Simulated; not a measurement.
# Neighbours in PtS, shell by shell

PtS, tetragonal, space group P4₂/mmc (No. 131); a = 3.532 Å and c = 6.112 Å. The picture shows the structure after relaxing cell and atoms with PBE.

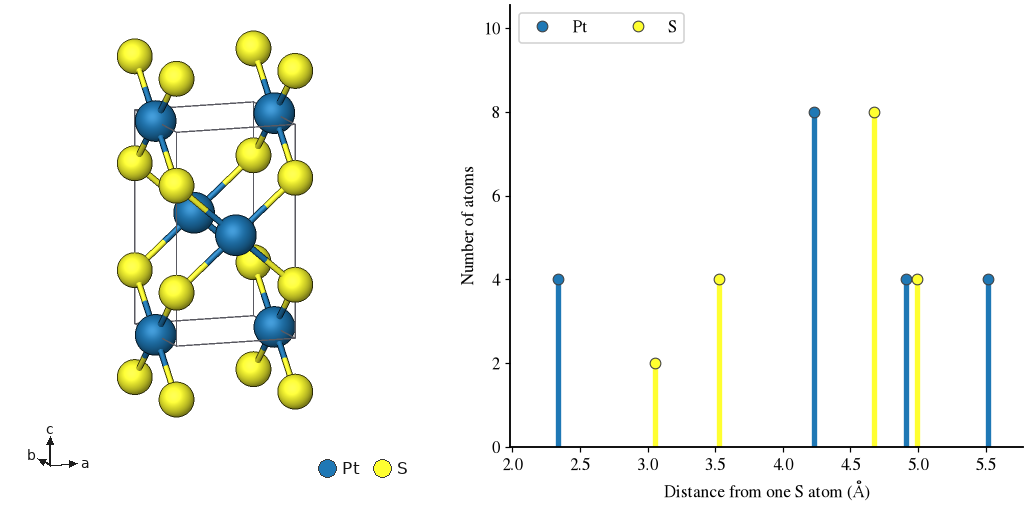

Counting outward from one S, the atoms come in shells: 4 Pt at 2.34 Å, 2 S at 3.06 Å, 4 S at 3.53 Å and 8 Pt at 4.23 Å. A pair distribution function has its peaks at these distances, each broadened by the atoms' motion. The nearest other S atoms lie 3.06 Å away, 1.31 times as far as the first shell.

| distance (Å) | element | atoms |
| --- | --- | --- |
| 2.335 | Pt | 4 |
| 3.056 | S | 2 |
| 3.532 | S | 4 |
| 4.234 | Pt | 8 |
| 4.670 | S | 8 |
| 4.912 | Pt | 4 |
| 4.995 | S | 4 |
| 5.514 | Pt | 4 |

The run (cell relaxation, PBE, PtS, 4 atoms, k-mesh 8×8×6, cutoff 420 eV) took 14 s on 4 threads of Intel Xeon at 2.70GHz, shared host.
